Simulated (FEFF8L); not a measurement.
# Fine structure above the Yb L₃ edge of YbSb₂

YbSb₂ (space group Cmcm, No. 63); a = 4.596 Å, b = 16.877 Å and c = 4.343 Å. The EXAFS of the Yb atoms was computed with FEFF from the structure: scattering paths within 6.5 Å, amplitude factor 0.9. Left: the oscillations, weighted by k². Right: the size of their Fourier transform over k from 3 to 14.5 1/Å. Ticks at the foot mark the neighbours' distances.

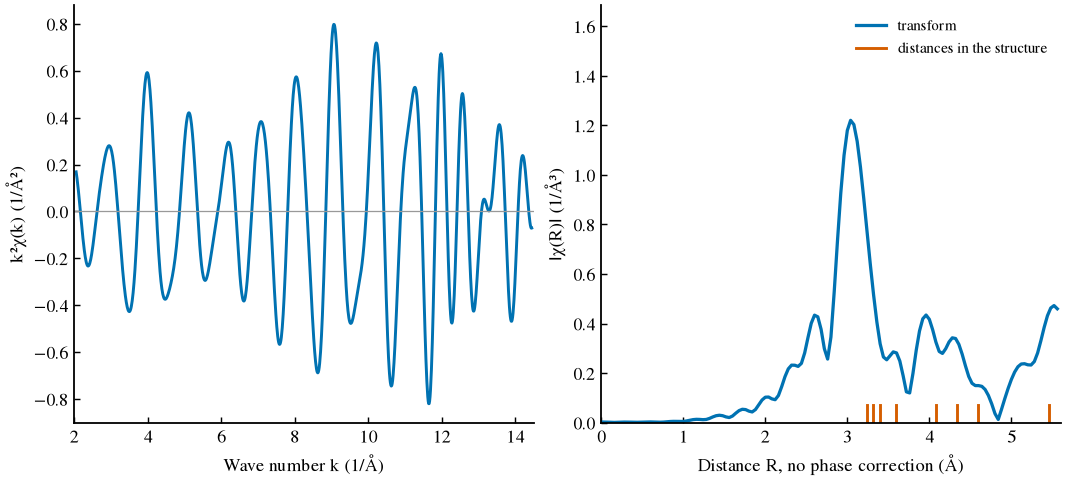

The nearest neighbours are eight Sb at 3.23 to 3.39 Å, two Sb at 3.60 Å, two Yb at 4.08 Å and two Yb at 4.34 Å. The transform's peaks needn't stand at these distances: no phase correction is made, shells interfere, scattering over several neighbours adds peaks of its own, and a heavy neighbour alone can give two peaks. The highest peak lies at 3.05 Å. The damping is that of 77 K in a Debye model with an assumed Debye temperature of 170 K. As all pairs share one Debye temperature, stiff bonds come out too soft and soft ones too stiff. The cell is a computed one, so distances may differ a little from measured ones.

Cost of the run (FEFF8L, EXAFS paths, YbSb2, core hole full): 1.2 s of wall time on 1 thread of Arm Neoverse N1, shared host.
